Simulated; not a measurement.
# C₆H₁₆Cl₂GeN₂: single points with varied inputs

How do the results and run time of C₆H₁₆Cl₂GeN₂ respond when the settings are drawn wide?

The runs use an electronic-structure code, Gaussian basis; the settings change from run to run.

**1. The molecule**

The structure was relaxed beforehand with PBE0-D4 in a triple-zeta def2 set.

SMILES `CC(C)[NH][Ge]([Cl])([Cl])[NH]C(C)C`, 27 atoms, charge 0, spin multiplicity 1.

Atoms are counted from 1 here; the program's logs count them from 0.

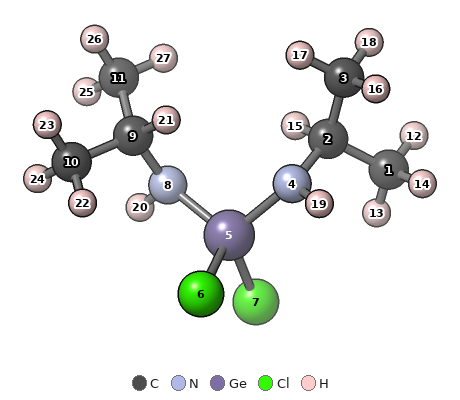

The structure; carbon dark grey, nitrogen light blue, germanium purple, chlorine green, hydrogen pink; atoms are numbered from 1 in the order of the file.

**2. wPBEh/def2-SVPD**

This run has charge +1, multiplicity 2, atoms shaken by 0.03 Å.

in.yaml reads:

```yaml
crystal:
  periodic: [false, false, false]
  atoms:
    - {symbol: C, position_ang: [-1.892510, -2.516097, -1.156474]}
    - {symbol: C, position_ang: [-1.263430, -1.656250, -0.110526]}
    - {symbol: C, position_ang: [-1.573418, -2.021627, 1.280143]}
    - {symbol: N, position_ang: [-1.600710, -0.179407, -0.354815]}
    - {symbol: Ge, position_ang: [-0.582878, 0.835368, -1.408483]}
    - {symbol: Cl, position_ang: [-1.666096, 2.687046, -1.478545]}
    - {symbol: Cl, position_ang: [-0.367113, 0.251970, -3.461517]}
    - {symbol: N, position_ang: [1.073876, 0.884218, -0.756162]}
    - {symbol: C, position_ang: [1.376304, 1.409342, 0.544261]}
    - {symbol: C, position_ang: [1.637799, 2.858356, 0.639937]}
    - {symbol: C, position_ang: [2.574587, 0.506006, 1.070914]}
    - {symbol: H, position_ang: [-1.631763, -3.598784, -0.938409]}
    - {symbol: H, position_ang: [-1.613840, -2.304040, -2.144697]}
    - {symbol: H, position_ang: [-3.033997, -2.518648, -1.011656]}
    - {symbol: H, position_ang: [-0.146621, -1.665524, -0.274320]}
    - {symbol: H, position_ang: [-2.685864, -1.900746, 1.470008]}
    - {symbol: H, position_ang: [-1.043115, -1.308438, 1.976548]}
    - {symbol: H, position_ang: [-1.274995, -3.041080, 1.522714]}
    - {symbol: H, position_ang: [-2.571977, -0.006476, -0.369502]}
    - {symbol: H, position_ang: [1.798967, 1.160054, -1.514847]}
    - {symbol: H, position_ang: [0.479937, 1.158926, 1.134828]}
    - {symbol: H, position_ang: [0.811619, 3.445199, 0.164179]}
    - {symbol: H, position_ang: [1.917273, 3.235130, 1.612372]}
    - {symbol: H, position_ang: [2.526937, 3.076211, -0.058416]}
    - {symbol: H, position_ang: [3.485226, 0.719335, 0.433226]}
    - {symbol: H, position_ang: [2.800875, 0.869275, 2.107460]}
    - {symbol: H, position_ang: [2.341227, -0.509414, 1.137671]}
basis:
  gaussian: {orbitals: def2-SVPD}
total_charge: 1
magnetization: {spin_polarized: true, initial_magnetization: 1}
hamiltonian: {xc: {name: wPBEh}}
```

Command:

```
dft run in.yaml --threads 11 --pin off --events-out ev --progress --plain --max-ram 174080MiB --backend cuda --devices 0, --max-vram 75GiB
```

Standard output:

```text
Functional definition: wPBEh
  name "wPBEh"
  cite "Heyd, Scuseria & Ernzerhof, J. Chem. Phys. 118, 8207 (2003) doi:10.1063/1.1564060"
  cite "Krukau, Vydrov, Izmaylov & Scuseria, J. Chem. Phys. 125, 224106 (2006) doi:10.1063/1.2404663"
  cite "Heyd & Scuseria, J. Chem. Phys. 120, 7274 (2004) doi:10.1063/1.1668634"
  cite "Ernzerhof & Perdew, J. Chem. Phys. 109, 3313 (1998) doi:10.1063/1.476928"
  cite "Perdew, Burke & Ernzerhof, Phys. Rev. Lett. 77, 3865 (1996) doi:10.1103/PhysRevLett.77.3865"
  parent pbe
  parameter a = 0.25
  parameter omega = 0.11/bohr
  exchange = wpbe_x - a*pbe_x_sr(omega) + a*exact_x_sr(omega)
  correlation = pbe_c
3404 factors; their error is unknown
345 factors; integrals over basis functions are off by at most 4.0e-7 eV
mean field evaluation 1: about -90944.3954 eV, gradient 7.8e1 eV
mean field evaluation 2: about -90824.4718 eV, gradient 1.6e2 eV
mean field evaluation 4: about -90971.6502 eV, gradient 2.5e1 eV
mean field evaluation 8: about -90974.9866 eV, gradient 1.6e0 eV
mean field evaluation 16: about -90975.2953 eV, gradient 4.9e-2 eV
mean field evaluation 32: about -90971.2334 eV, gradient 1.9e1 eV
mean field -90975.29534369 eV, -3343.2804386108 hartree, gradient 2.4e-5 eV, S^2 0.760953; 4 other end points of the search recorded, 0 dependent functions left out
reference -90975.29541672 eV, -3343.2804412944 hartree; 66, 65 occupied and 314, 315 virtual orbitals, 3404 factors
Total energy: -90975.29541672 eV, -3343.2804412944 hartree
```

Run time: 14 s. Hardware: 1 × H100 with 11 threads of AMD EPYC 7R13, shared host; peak host memory 1.2 GiB.

⟨S²⟩ 0.761.

**3. B97/def2-TZVPD**

Options: unrestricted orbitals, density fitting with def2-universal-jkfit.

in.yaml reads:

```yaml
crystal:
  periodic: [false, false, false]
  atoms:
    - {symbol: C, position_ang: [-1.909382, -2.532493, -1.137345]}
    - {symbol: C, position_ang: [-1.236882, -1.605432, -0.135466]}
    - {symbol: C, position_ang: [-1.570620, -1.992397, 1.296263]}
    - {symbol: N, position_ang: [-1.580269, -0.203207, -0.354880]}
    - {symbol: Ge, position_ang: [-0.602467, 0.854710, -1.429370]}
    - {symbol: Cl, position_ang: [-1.686877, 2.719114, -1.463676]}
    - {symbol: Cl, position_ang: [-0.393251, 0.242508, -3.487158]}
    - {symbol: N, position_ang: [1.084162, 0.898558, -0.810323]}
    - {symbol: C, position_ang: [1.397232, 1.363397, 0.538083]}
    - {symbol: C, position_ang: [1.673981, 2.858848, 0.587873]}
    - {symbol: C, position_ang: [2.561426, 0.560155, 1.095272]}
    - {symbol: H, position_ang: [-1.616187, -3.571845, -0.969355]}
    - {symbol: H, position_ang: [-1.645270, -2.260971, -2.160999]}
    - {symbol: H, position_ang: [-2.998193, -2.473167, -1.039344]}
    - {symbol: H, position_ang: [-0.151166, -1.681895, -0.264924]}
    - {symbol: H, position_ang: [-2.646595, -1.902893, 1.475788]}
    - {symbol: H, position_ang: [-1.054824, -1.340499, 2.003198]}
    - {symbol: H, position_ang: [-1.283279, -3.026958, 1.498942]}
    - {symbol: H, position_ang: [-2.575478, -0.027682, -0.375577]}
    - {symbol: H, position_ang: [1.783423, 1.145519, -1.497144]}
    - {symbol: H, position_ang: [0.513355, 1.152445, 1.150991]}
    - {symbol: H, position_ang: [0.823553, 3.427572, 0.207489]}
    - {symbol: H, position_ang: [1.879110, 3.186794, 1.610025]}
    - {symbol: H, position_ang: [2.548704, 3.104505, -0.023000]}
    - {symbol: H, position_ang: [3.460753, 0.721768, 0.492731]}
    - {symbol: H, position_ang: [2.788426, 0.860404, 2.121080]}
    - {symbol: H, position_ang: [2.334914, -0.507254, 1.084526]}
basis:
  gaussian: {orbitals: def2-TZVPD, fitting: {mean_field: def2-universal-jkfit}}
magnetization: {spin_polarized: true, initial_magnetization: 0}
hamiltonian: {xc: {name: B97}}
output: {forces: true}
```

The command is unchanged.

Standard output:

```text
Functional definition: B97
  name "B97"
  cite "Becke, J. Chem. Phys. 107, 8554 (1997) doi:10.1063/1.475007"
  parameter cx = 0.1943
  parameter cx0 = 0.8094
  parameter cx1 = 0.5073
  parameter cx2 = 0.7481
  parameter css0 = 0.1737
  parameter css1 = 2.3487
  parameter css2 = -2.4868
  parameter cos0 = 0.9454
  parameter cos1 = 0.7471
  parameter cos2 = -4.5961
  exchange = spin_sum(e_x_unif_s*poly(b97_u_x, cx0, cx1, cx2)) + cx*exact_x
  correlation = spin_sum(e_c_pw_same_spin*poly(b97_u_same, css0, css1, css2))
      + integral(e_c_pw_opposite_spin*poly(b97_u_opposite, cos0, cos1, cos2))
1414 factors; integrals over basis functions are off by at most 4.0e-1 eV
mean field evaluation 1: about -90999.3710 eV, gradient 7.8e1 eV
mean field evaluation 2: about -90942.9831 eV, gradient 1.3e2 eV
mean field evaluation 4: about -91025.4447 eV, gradient 8.2e0 eV
mean field evaluation 8: about -91025.7212 eV, gradient 3.1e-1 eV
mean field evaluation 16: about -91025.7214 eV, gradient 2.8e-5 eV
mean field -91025.72144456 eV, -3345.1335636375 hartree, gradient 2.8e-5 eV, S^2 0.000000; 0 other end points of the search recorded, 0 dependent functions left out
the calculation of the forces begins
reference -91025.72150467 eV, -3345.1335658466 hartree; 66, 66 occupied and 520, 520 virtual orbitals, 1414 factors
Total energy: -91025.72150467 eV, -3345.1335658466 hartree
Atom 0 at    -1.909382    -2.532493    -1.137345 Å, force    -0.117404    -0.195634    -0.196494 eV/Å
Atom 1 at    -1.236882    -1.605432    -0.135466 Å, force     0.207309    -0.062869    -0.014480 eV/Å
Atom 2 at    -1.570620    -1.992397     1.296263 Å, force    -0.053757    -0.086196     0.280177 eV/Å
Atom 3 at    -1.580269    -0.203207    -0.354880 Å, force    -0.135963     0.131802     0.092686 eV/Å
Atom 4 at    -0.602467     0.854710    -1.429370 Å, force    -0.014248     0.020281    -0.035357 eV/Å
Atom 5 at    -1.686877     2.719114    -1.463676 Å, force    -0.195187     0.315384    -0.022276 eV/Å
Atom 6 at    -0.393251     0.242508    -3.487158 Å, force     0.035088    -0.086861    -0.360734 eV/Å
Atom 7 at     1.084162     0.898558    -0.810323 Å, force     0.112163    -0.098097    -0.147761 eV/Å
Atom 8 at     1.397232     1.363397     0.538083 Å, force    -0.147289    -0.022036     0.158017 eV/Å
Atom 9 at     1.673981     2.858848     0.587873 Å, force     0.047555     0.296109     0.028529 eV/Å
Atom 10 at     2.561426     0.560155     1.095272 Å, force     0.222102    -0.155482     0.122844 eV/Å
Atom 11 at    -1.616187    -3.571845    -0.969355 Å, force     0.009079    -0.057744    -0.004459 eV/Å
Atom 12 at    -1.645270    -2.260971    -2.160999 Å, force    -0.001994    -0.018958    -0.044763 eV/Å
Atom 13 at    -2.998193    -2.473167    -1.039344 Å, force    -0.055455    -0.011221    -0.008792 eV/Å
Atom 14 at    -0.151166    -1.681895    -0.264924 Å, force     0.029050    -0.023813     0.003116 eV/Å
Atom 15 at    -2.646595    -1.902893     1.475788 Å, force    -0.049653    -0.001834     0.028220 eV/Å
Atom 16 at    -1.054824    -1.340499     2.003198 Å, force     0.018374     0.014378     0.052479 eV/Å
Atom 17 at    -1.283279    -3.026958     1.498942 Å, force     0.012916    -0.049427     0.026228 eV/Å
Atom 18 at    -2.575478    -0.027682    -0.375577 Å, force    -0.101784     0.025428     0.004913 eV/Å
Atom 19 at     1.783423     1.145519    -1.497144 Å, force     0.072908     0.015873    -0.073934 eV/Å
Atom 20 at     0.513355     1.152445     1.150991 Å, force    -0.012921     0.000816     0.035552 eV/Å
Atom 21 at     0.823553     3.427572     0.207489 Å, force    -0.016402     0.045648     0.000081 eV/Å
Atom 22 at     1.879110     3.186794     1.610025 Å, force     0.009455     0.031461     0.048821 eV/Å
Atom 23 at     2.548704     3.104505    -0.023000 Å, force     0.041458     0.030784    -0.024118 eV/Å
Atom 24 at     3.460753     0.721768     0.492731 Å, force     0.054308    -0.005027    -0.016913 eV/Å
Atom 25 at     2.788426     0.860404     2.121080 Å, force     0.020403     0.001740     0.053591 eV/Å
Atom 26 at     2.334914    -0.507254     1.084526 Å, force     0.009891    -0.054500     0.014828 eV/Å
Dipole moment:     0.194910    -0.278632     0.465797 e Å
```

Wall time 9 s (1 × H100 with 11 threads of AMD EPYC 7R13, shared host); peak host memory 1.4 GiB.

Largest force 0.373 eV/Å, dipole 2.77 D, ⟨S²⟩ 0.000.

**4. PBE-QIDH/def2-mTZVPP**

Set apart from the defaults: finite nuclei, a point charge of 1.00 e beside it, the search for lower states set to light.

in.yaml, as its differences from that of step 3:

```diff
@@ -31,5 +31,5 @@
 basis:
-  gaussian: {orbitals: def2-TZVPD, fitting: {mean_field: def2-universal-jkfit}}
-magnetization: {spin_polarized: true, initial_magnetization: 0}
-hamiltonian: {xc: {name: B97}}
+  gaussian: {orbitals: def2-mTZVPP, nuclear_model: gaussian, point_charges: [{charge: 1.00, position_ang: [6.541, 0.759, -0.059]}]}
+hamiltonian: {xc: {name: PBE-QIDH}}
+scf: {lower_state_search: light}
 output: {forces: true}
```

Same command.

Standard output:

```text
Functional definition: PBE-QIDH
  name "PBE-QIDH"
  cite "Brémond, Sancho-García, Pérez-Jiménez & Adamo, J. Chem. Phys. 141, 031101 (2014) doi:10.1063/1.4890314"
  cite "Perdew, Burke & Ernzerhof, Phys. Rev. Lett. 77, 3865 (1996) doi:10.1103/PhysRevLett.77.3865"
  parameter a = 3^(-1/3)
  parameter c = 1/3
  exchange = (1 - a)*pbe_x + a*exact_x
  correlation = (1 - c)*pbe_c + c*(mp2_os + mp2_ss)
3076 factors; integrals over basis functions are off by at most 1.3e-3 eV
mean field evaluation 1: about -90961.8193 eV, gradient 6.6e1 eV
mean field evaluation 2: about -90961.8263 eV, gradient 6.6e1 eV
mean field evaluation 4: about -90971.2780 eV, gradient 7.6e0 eV
mean field evaluation 8: about -90971.3885 eV, gradient 4.0e-1 eV
mean field evaluation 16: about -90971.3889 eV, gradient 1.4e-4 eV
mean field -90971.38893793 eV, -3343.1368808467 hartree, gradient 4.5e-6 eV, S^2 0.000000; 0 other end points of the search recorded, 0 dependent functions left out
27 core orbitals not correlated: weight in the atoms' cores, before any rotation towards them, 1.000 or more for the frozen orbitals, at most 0.000 for the correlated occupied ones
reference -90971.38895533 eV, -3343.1368814861 hartree; 39, 39 occupied and 266, 266 virtual orbitals, 3076 factors
second order -55.97591047 eV of doubles, -0.00000000 eV of singles
the calculation of the forces begins
Total energy: -90990.04759215 eV, -3343.8225737420 hartree
Atom 0 at    -1.909382    -2.532493    -1.137345 Å, force    -0.069431    -0.026670    -0.046105 eV/Å
Atom 1 at    -1.236882    -1.605432    -0.135466 Å, force     0.086794    -0.177808     0.005924 eV/Å
Atom 2 at    -1.570620    -1.992397     1.296263 Å, force    -0.060709    -0.004048     0.070231 eV/Å
Atom 3 at    -1.580269    -0.203207    -0.354880 Å, force     0.116289     0.160374    -0.083173 eV/Å
Atom 4 at    -0.602467     0.854710    -1.429370 Å, force    -0.575237    -0.088895    -0.099090 eV/Å
Atom 5 at    -1.686877     2.719114    -1.463676 Å, force     0.191396    -0.162352     0.024391 eV/Å
Atom 6 at    -0.393251     0.242508    -3.487158 Å, force     0.089481     0.062446     0.157796 eV/Å
Atom 7 at     1.084162     0.898558    -0.810323 Å, force     0.312019     0.015357     0.106164 eV/Å
Atom 8 at     1.397232     1.363397     0.538083 Å, force    -0.129764     0.097758    -0.139711 eV/Å
Atom 9 at     1.673981     2.858848     0.587873 Å, force     0.042172     0.045742     0.072131 eV/Å
Atom 10 at     2.561426     0.560155     1.095272 Å, force    -0.049706    -0.144828     0.242418 eV/Å
Atom 11 at    -1.616187    -3.571845    -0.969355 Å, force    -0.039509     0.156138    -0.007937 eV/Å
Atom 12 at    -1.645270    -2.260971    -2.160999 Å, force    -0.033619    -0.026298     0.142711 eV/Å
Atom 13 at    -2.998193    -2.473167    -1.039344 Å, force     0.177576    -0.000004    -0.000272 eV/Å
Atom 14 at    -0.151166    -1.681895    -0.264924 Å, force    -0.119610     0.017847     0.002659 eV/Å
Atom 15 at    -2.646595    -1.902893     1.475788 Å, force     0.174249    -0.010182    -0.041225 eV/Å
Atom 16 at    -1.054824    -1.340499     2.003198 Å, force    -0.072627    -0.077490    -0.092413 eV/Å
Atom 17 at    -1.283279    -3.026958     1.498942 Å, force    -0.044823     0.144400    -0.045429 eV/Å
Atom 18 at    -2.575478    -0.027682    -0.375577 Å, force     0.093610    -0.006701     0.001530 eV/Å
Atom 19 at     1.783423     1.145519    -1.497144 Å, force    -0.149151     0.034174     0.067449 eV/Å
Atom 20 at     0.513355     1.152445     1.150991 Å, force     0.176494    -0.009367    -0.065372 eV/Å
Atom 21 at     0.823553     3.427572     0.207489 Å, force     0.145946    -0.109768     0.048947 eV/Å
Atom 22 at     1.879110     3.186794     1.610025 Å, force    -0.050567    -0.032676    -0.123991 eV/Å
Atom 23 at     2.548704     3.104505    -0.023000 Å, force    -0.115223    -0.023715     0.022013 eV/Å
Atom 24 at     3.460753     0.721768     0.492731 Å, force    -0.042766     0.060814    -0.115475 eV/Å
Atom 25 at     2.788426     0.860404     2.121080 Å, force    -0.037621    -0.034491    -0.110731 eV/Å
Atom 26 at     2.334914    -0.507254     1.084526 Å, force     0.040339     0.153038    -0.017257 eV/Å
Dipole moment:    -0.248983    -0.297563     0.450267 e Å
```

Run time: 9.5 s. Hardware: 1 × H100 with 11 threads of AMD EPYC 7R13, shared host; peak host memory 2.5 GiB.

Largest force 0.590 eV/Å, dipole 2.85 D.

**5. MP2/def2-TZVPP**

in.yaml, as its differences from that of step 4:

```diff
@@ -31,5 +31,4 @@
 basis:
-  gaussian: {orbitals: def2-mTZVPP, nuclear_model: gaussian, point_charges: [{charge: 1.00, position_ang: [6.541, 0.759, -0.059]}]}
-hamiltonian: {xc: {name: PBE-QIDH}}
-scf: {lower_state_search: light}
-output: {forces: true}
+  gaussian: {orbitals: def2-TZVPP}
+hamiltonian: {xc: {name: HF}}
+correlation: {method: mp2}
```

The command is unchanged.

Standard output:

```text
Functional definition: HF
  name "HF"
  cite "Fock, Z. Phys. 61, 126 (1930) doi:10.1007/BF01340294"
  parent pbe
  exchange = exact_x
  correlation = 0
3569 factors; integrals over basis functions are off by at most 1.2e-3 eV
mean field evaluation 1: about -90878.9967 eV, gradient 6.0e1 eV
mean field evaluation 2: about -90879.4799 eV, gradient 6.0e1 eV
mean field evaluation 4: about -90888.2510 eV, gradient 7.6e0 eV
mean field evaluation 8: about -90888.4068 eV, gradient 4.3e-1 eV
mean field -90888.40733419 eV, -3340.0873631563 hartree, gradient 2.5e-6 eV, S^2 0.000000; 0 other end points of the search recorded, 0 dependent functions left out
27 core orbitals not correlated: weight in the atoms' cores, before any rotation towards them, 1.000 or more for the frozen orbitals, at most 0.000 for the correlated occupied ones
reference -90888.40733419 eV, -3340.0873631563 hartree; 39, 39 occupied and 538, 538 virtual orbitals, 3569 factors
second order -57.31141992 eV of doubles, -0.00000000 eV of singles
Total energy: -90945.71875411 eV, -3342.1935189914 hartree
```

It took 13 s on 1 × H100 with 11 threads of AMD EPYC 7R13, shared host; peak host memory 1.1 GiB.

**6. BLYP/pcseg-2**

Options: a point charge of -1.00 e beside it, D3(BJ) with three-body dispersion, high accuracy.

in.yaml, as its differences from that of step 5:

```diff
@@ -31,4 +31,4 @@
 basis:
-  gaussian: {orbitals: def2-TZVPP}
-hamiltonian: {xc: {name: HF}}
-correlation: {method: mp2}
+  gaussian: {orbitals: pcseg-2, point_charges: [{charge: -1.00, position_ang: [6.033, 0.381, 0.539]}]}
+hamiltonian: {xc: {name: BLYP}, dispersion: d3bjatm}
+accuracy: high
```

Launched as before.

Standard output:

```text
Functional definition: BLYP
  name "BLYP"
  cite "Becke, Phys. Rev. A 38, 3098 (1988) doi:10.1103/PhysRevA.38.3098"
  cite "Lee, Yang & Parr, Phys. Rev. B 37, 785 (1988) doi:10.1103/PhysRevB.37.785"
  parameter beta = 0.0042
  parameter a = 0.04918
  parameter b = 0.132
  parameter c = 0.2533
  parameter d = 0.349
  exchange = b88_x(beta = beta)
  correlation = lyp_c(a = a, b = b, c = c, d = d)
10692 factors; integrals over basis functions are off by at most 2.7e-7 eV
mean field evaluation 1: about -90988.0790 eV, gradient 1.4e2 eV
mean field evaluation 2: about -90771.7621 eV, gradient 3.1e2 eV
mean field evaluation 4: about -91030.9279 eV, gradient 3.5e1 eV
mean field evaluation 8: about -91033.5498 eV, gradient 6.2e-1 eV
mean field evaluation 16: about -91033.5522 eV, gradient 1.4e-3 eV
mean field -91033.55223979 eV, -3345.4213400542 hartree, gradient 3.6e-8 eV, S^2 0.000000; 0 other end points of the search recorded, 0 dependent functions left out
reference -91033.55233101 eV, -3345.4213434067 hartree; 66, 66 occupied and 509, 509 virtual orbitals, 10692 factors
Total energy: -91035.27915484 eV, -3345.4848030119 hartree
```

Run time: 19 s. Hardware: 1 × H100 with 11 threads of AMD EPYC 7R13, shared host; peak host memory 2.8 GiB.

**7. rPW86-PBE/def2-TZVPP**

This run has high accuracy.

in.yaml, as its differences from that of step 6:

```diff
@@ -31,4 +31,4 @@
 basis:
-  gaussian: {orbitals: pcseg-2, point_charges: [{charge: -1.00, position_ang: [6.033, 0.381, 0.539]}]}
-hamiltonian: {xc: {name: BLYP}, dispersion: d3bjatm}
+  gaussian: {orbitals: def2-TZVPP}
+hamiltonian: {xc: {name: rPW86-PBE}}
 accuracy: high
```

The command is unchanged.

Standard output:

```text
Functional definition: rPW86-PBE
  name "rPW86-PBE"
  cite "Murray, Lee & Langreth, J. Chem. Theory Comput. 5, 2754 (2009) doi:10.1021/ct900365q"
  cite "Perdew, Burke & Ernzerhof, Phys. Rev. Lett. 77, 3865 (1996) doi:10.1103/PhysRevLett.77.3865"
  parent pbe
  exchange = rpw86_x
  correlation = pbe_c
10836 factors; integrals over basis functions are off by at most 5.6e-7 eV
mean field evaluation 1: about -91056.3248 eV, gradient 1.4e2 eV
mean field evaluation 2: about -90881.2043 eV, gradient 2.8e2 eV
mean field evaluation 4: about -91097.1714 eV, gradient 2.8e1 eV
mean field evaluation 8: about -91098.7051 eV, gradient 8.9e-1 eV
mean field evaluation 16: about -91098.7080 eV, gradient 1.4e-3 eV
mean field -91098.70796823 eV, -3347.8157689103 hartree, gradient 3.4e-8 eV, S^2 0.000000; 0 other end points of the search recorded, 0 dependent functions left out
reference -91098.70798946 eV, -3347.8157696906 hartree; 66, 66 occupied and 538, 538 virtual orbitals, 10836 factors
Total energy: -91098.70798946 eV, -3347.8157696906 hartree
```

Wall time 20 s (1 × H100 with 11 threads of AMD EPYC 7R13, shared host); peak host memory 3.1 GiB.

[end of part 1 of 2]
